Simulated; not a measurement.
# How far exchange reaches in Fe₃Ge

Fe₃Ge, hexagonal, space group P6₃/mmc (No. 194); a = 5.169 Å and c = 4.222 Å. The couplings belong to the ferromagnetic state, computed with PBE (a plane-wave cutoff of 420 eV and 8 × 8 × 8 k-points); the moments are 2.21 μB on Fe, counted near the atoms alone. They come from small turns of the moments, whose directions were held while everything else could respond. Energies follow E = −Σ J(ij) e(i)·e(j) over all i ≠ j (each pair enters twice) with unit vectors e; J > 0 favours parallel moments.

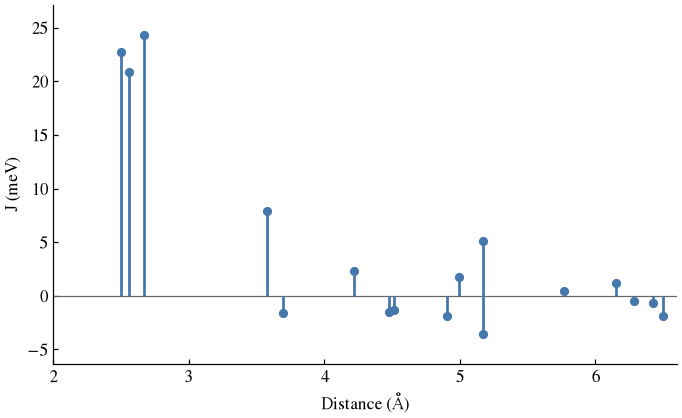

Pairs Fe–Fe at 2.67 Å (2 neighbours) have the strongest coupling: 24.4 meV, which favours parallel moments. That isn't the nearest pair: at 2.50 Å the coupling is 22.8 meV. Not all pairs are satisfied: 19 % of the summed |J| works against the order that the crystal takes in this run. As a check, the couplings were set against total energies of other collinear orders: the costliest of the three lies 190.8 meV a magnetic atom above this state in self-consistent runs, and 227.6 meV by the couplings. The measured Curie temperature is about 650 K (arXiv:2309.06399).

The larger couplings, nearest first:

```
 pair  distance (Å)  neighbours        J (meV)
Fe–Fe          2.50           2           22.8
Fe–Fe          2.56           4           20.9
Fe–Fe          2.67           2           24.4
Fe–Fe          3.57           2           7.89
Fe–Fe          4.22           2           2.34
Fe–Fe          4.90           4          −1.89
Fe–Fe          5.17           6  −3.57 to 5.07
Fe–Fe          6.49           -          −1.85
```

Wall times of the underlying runs (PBE, spin-polarised, Fe3Ge, 8 atoms, k-mesh 8×8×8, cutoff 420 eV), all on 8 threads of Arm Neoverse V2, shared host:

| run | runs | wall time |
| --- | --- | --- |
| SCF | 3 | 19 to 92 s each |
| SCF, exchange couplings and bands, from a saved state | 1 | 28 min |

Each time is that of one step. Some steps read the files of earlier runs, which need not all be listed here.
